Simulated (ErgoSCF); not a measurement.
# C2H5F (SMILES CCF) at UB3P86/4-31G

Aim: the vertical electron affinity of C2H5F at UB3P86/4-31G, from 2 runs. 

Program for the calculation: ErgoSCF 3.8.

8 further runs of the same task are left out: 4 that didn't finish, 4 set aside as unsound or not needed.

**The experiment to reproduce.**

From NIST CCCBDB, for the gas: dipole moment 1.96 D.

The runs below are set against these values where they give the same quantity.

**1. The structure to begin with**

C2H5F: 8 atoms, total charge 0, spin state singlet. SMILES: `CCF`. The coordinates come from a PBE0-D4/def2-TZVP relaxation.

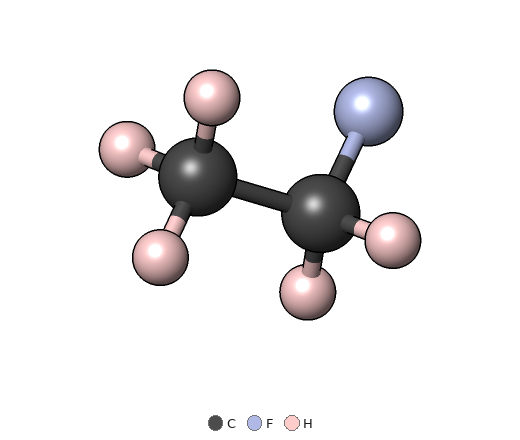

Viewed from a chosen angle; carbon dark grey, fluorine light blue, hydrogen pink.

**2. A single-point energy at UB3P86/4-31G**

Input file mol.xyz:

```xyz
8
C2H5F
C     -0.431700     0.566900    -0.264600
C      0.378400    -0.599100     0.230500
F      1.663300    -0.186400     0.546500
H     -1.443900     0.237400    -0.512600
H      0.018600     0.998500    -1.160400
H     -0.500300     1.343000     0.499800
H      0.464000    -1.381500    -0.529800
H     -0.056300    -1.036000     1.134800
```

Run with:

```console
$ ergo -m mol.xyz -e 'set_nthreads(1)' -e 'scf.max_number_of_iterations = 80' -e 'scf.force_unrestricted = 1' -e 'basis = "4-31G"' -e 'scf.starting_guess_disturbance = 0.02' -e 'tmpdir = "."' -e 'scf.output_mulliken_pop = 1' -e 'scf.use_diagonalization = 1' -e 'XC.type = "GC2"' -e 'charge = 0' -e 'run "B3P86-G"'
```

Output:

```text
[...]
INDF Weighted mixed functional:
[...]
INSC Energy   1 =       -109.83849660960
[...]
INDE E_LUMO =          0.08747922735
[...]
INSC Energy  24 =       -179.30610601478  ( diff     -0.000000000002501 )
[...]
RESC CONVERGED after  24 iterations.
RESC FINAL ENERGY:       -179.30610601478
RESC FINAL <S2> =          0.00000000000
[...]
INSC SCF: dipole_moment_x [atomic units] =      -0.77101654
INSC SCF: dipole_moment_y [atomic units] =      -0.16825098
INSC SCF: dipole_moment_z [atomic units] =      -0.20608304
[...]
```

It took 11 s on 1 thread of Intel Xeon 6975P-C (Granite Rapids), shared host; peak memory 0.27 GiB.

**3. The doublet anion**

Input file geom.xyz:

```xyz
8
C2H5F
C     -0.431700     0.566900    -0.264600
C      0.378400    -0.599100     0.230500
F      1.663300    -0.186400     0.546500
H     -1.443900     0.237400    -0.512600
H      0.018600     0.998500    -1.160400
H     -0.500300     1.343000     0.499800
H      0.464000    -1.381500    -0.529800
H     -0.056300    -1.036000     1.134800
```

Run with:

```console
$ ergo -m geom.xyz -e 'set_nthreads(1)' -e 'XC.type = "GC2"' -e 'scf.output_mulliken_pop = 1' -e 'tmpdir = "."' -e 'basis = "4-31G"' -e 'spin_polarization = 1' -e 'charge = -1' -e 'scf.use_diagonalization = 1' -e 'scf.max_number_of_iterations = 80' -e 'scf.starting_guess_disturbance = 0.02' -e 'run "B3P86-G"'
```

Output:

```text
[...]
INDF Weighted mixed functional:
[...]
INSC Energy   1 =       -112.28989995571
[...]
INDE E_LUMO =          0.30720509569
[...]
INSC Energy  19 =       -179.14699846084  ( diff     -0.000000000000398 )
[...]
RESC CONVERGED after  19 iterations.
RESC FINAL ENERGY:       -179.14699846084
RESC FINAL <S2> =          0.75148887854
[...]
INSC SCF: dipole_moment_x [atomic units] =      -0.23298977
INSC SCF: dipole_moment_y [atomic units] =       0.20544143
INSC SCF: dipole_moment_z [atomic units] =      -0.09272539
[...]
```

It took 9.3 s on 1 thread of Intel Xeon 6975P-C (Granite Rapids), shared host; peak memory 0.27 GiB.

**4. Outcome**

Level: UB3P86/4-31G.

```
                                         quantity          value
                      singlet C2H5F: total energy  -179.30611 Eh
                     singlet C2H5F: dipole moment         2.07 D
                      doublet anion: total energy  -179.14700 Eh
                              doublet anion: ⟨S²⟩          0.751
vertical electron affinity (to the doublet anion)      -4.330 eV
```

The anion lies 4.33 eV (100 kcal/mol) above the neutral: the electron isn't bound at this level, and such a value depends on the basis. Without diffuse functions anions come out too high. The measured dipole moment is 1.96 D (NIST CCCBDB); the computed value is 0.11 D (6 %) too high.
